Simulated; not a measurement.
# Counting the atoms in a cell of SrCoO₃

SrCoO₃, cubic, space group Pm3̄m (No. 221); a = 3.731 Å. The picture shows the structure after relaxing cell and atoms with LDA.

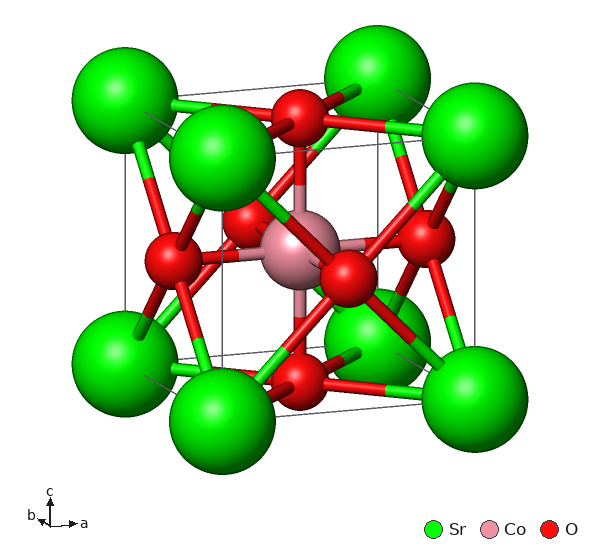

The picture shows more atoms than one cell owns: a corner is shared by eight cells, an edge by four and a face by two. That gives:

| element | place | drawn | share of each | atoms |
| --- | --- | --- | --- | --- |
| Sr | at a corner | 8 | 1/8 | 1 |
| Co | inside | 1 | 1 | 1 |
| O | on a face | 6 | 1/2 | 3 |

So the cell holds 1 Sr, 1 Co and 3 O, which is one formula unit of SrCoO₃.

Its volume is 51.94 Å³ and the atoms in it weigh 194.55 u, so the density is 194.55 × 1.6605 / 51.94 = 6.22 g/cm³.

Measured cost: 19 s on 4 threads of Arm Neoverse V1, shared host (cell relaxation, LDA, spin-polarised, SrCoO3, 5 atoms, k-mesh 8×8×8, cutoff 420 eV).
